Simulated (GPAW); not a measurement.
# Cu₃N: electron bands

Cu₃N, cubic, space group Pm3̄m (No. 221); a = 3.807 Å. The bands below were calculated in GPAW with the PBE functional (a plane-wave cutoff of 600 eV). Dots are the computed points. Zero is the top of the valence band.

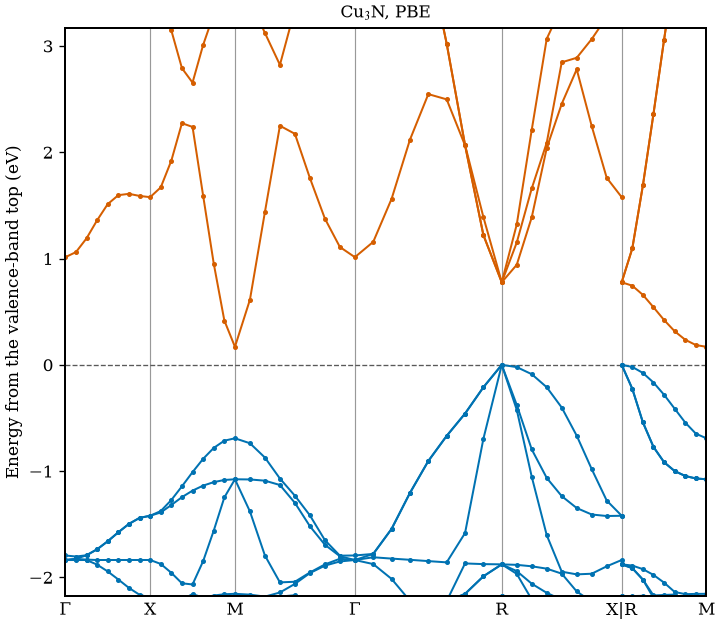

Along this path the valence-band top lies at R and the conduction-band bottom at M. The gap between them is 0.17 eV and indirect; the smallest vertical gap is 0.70 eV, between R and M (about 50 % of the way from R). Gaps from PBE tend to fall short of measured ones, often by a third or more.

Wall times in the study that this comes from, which may hold more runs than are used here (GPAW, PBE, Cu3N, 4 atoms, cutoff 600 eV), all on 8 MPI ranks of Intel Xeon 6975P-C (Granite Rapids), shared host:

| run | k-mesh | wall time |
| --- | --- | --- |
| SCF | 6×6×6 | 8.5 s |
| bands | – | 9 s |

Each time is that of one step. Some steps read the files of earlier runs, which need not all be listed here.
